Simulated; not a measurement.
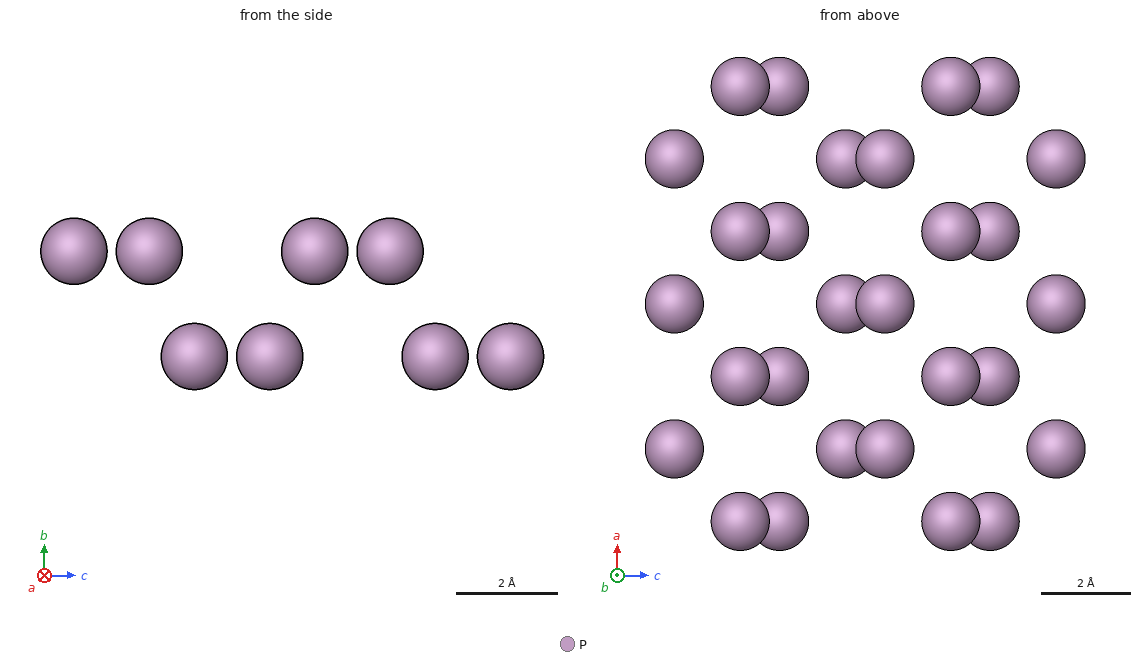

A spheres-only picture of a periodic sheet, seen from the side and from above. The surface normal points up in side views; the vacuum is left out. 3×2 cells are drawn in the plane, with atoms at the edges repeated.

The cell holds 4 P.

### Give the thickness from the bottom atom to the top atom.

About 2.1 Å from the lowest to the highest atom.

### Name the atomic layers in order from the top face down.

Two planes: P / P.

Source of the structure: a structure listed in the Materials Project. The cell was then strained or its atoms displaced on purpose. A calculation with the program used it as input.

Time and hardware: the run behind this (2 SCF iterations) took 18 s on one thread of Intel Xeon Platinum 8488C (Sapphire Rapids). Shared host; development build.
